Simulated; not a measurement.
# AlNi₃: electron bands by spin

AlNi₃ (space group Pm3̄m, No. 221); a = 3.523 Å. A PBE calculation by the program (a plane-wave cutoff of 420 eV and 10 × 10 × 10 k-points). The cell of 4 atoms carries a moment of 0.70 μB. Zero is the Fermi level, the same for both spins.

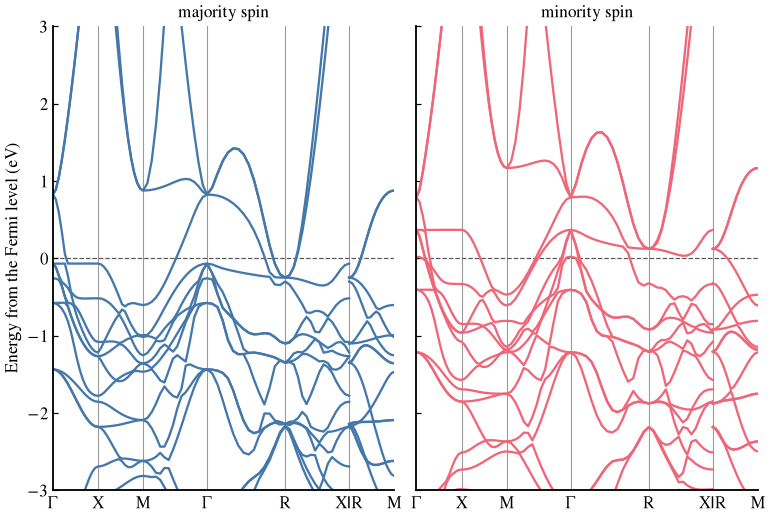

Three majority bands cross the Fermi level. Five minority bands cross the Fermi level. The bands are those of this one magnetic state; whether another order of the moments lies lower isn't tested here.

Measured cost: 11 s on 2 threads of AMD EPYC 9R45 (Zen 5), shared host (SCF, bands and DOS, PBE, spin-polarised, AlNi3, 4 atoms, k-mesh 10×10×10, cutoff 420 eV, dense mesh 18×18×18).
